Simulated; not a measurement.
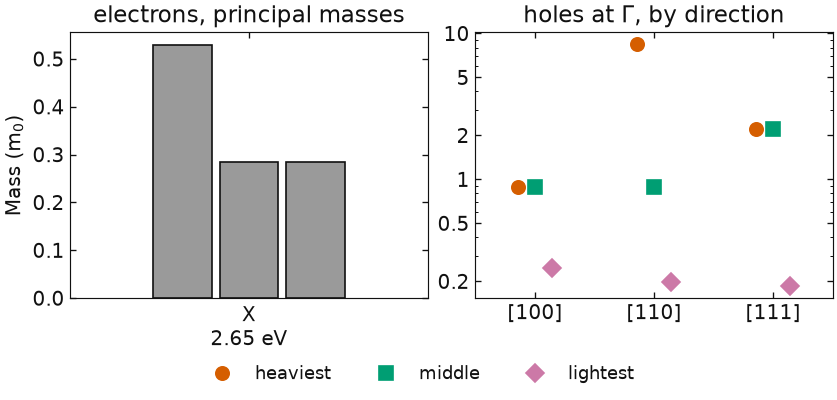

Effective masses at the band extrema of rocksalt MgS, space group Fm-3m (No. 225), 2 atoms in the primitive cell, in a cell relaxed beforehand (cubic a = 5.128 Å), in units of the free-electron mass, from finite differences of the levels. Left, the three principal masses of each conduction valley, with its energy above the valence top; right, the masses of the bands that meet at the valence top.

Computed with an electronic-structure code: LDA, all-electron LAPW, no spin polarisation, no spin-orbit coupling, 8×8×8 k mesh, fixed occupations.

Q: What are the masses of the lowest valley?

A: It lies at X, 2.65 eV above the valence top, with one mass of 0.529 and two of 0.285. Its 3 equivalent valleys give a density-of-states mass N^(2/3) (m1 m2 m3)^(1/3) = 0.728, and averaged over them a conductivity mass 3/(1/m1 + 1/m2 + 1/m3) = 0.336.

Q: How do the hole masses depend on direction?

A: Along [100] 0.888, 0.888 and 0.247; along [110] 8.41, 0.887 and 0.198; along [111] 2.2, 2.2 and 0.186.

LDA, GGA and most meta-GGA functionals understate gaps. Without spin-orbit coupling the bands that meet at the top aren't the heavy and light holes of experiment. An understated gap makes light masses too light.

Timing: a run of the calculation behind this (2 atoms in its input) took 4.5 s (wall time) on one thread of Arm Neoverse V1, with a peak memory of 0.22 GiB. Launch command: `dft run input.yaml --threads 1 --pin off --max-ram 3072MiB --backend cpu --events-out ev --progress --plain --runs-dir out`. The host was shared, so the time is rough. The program was a development build.
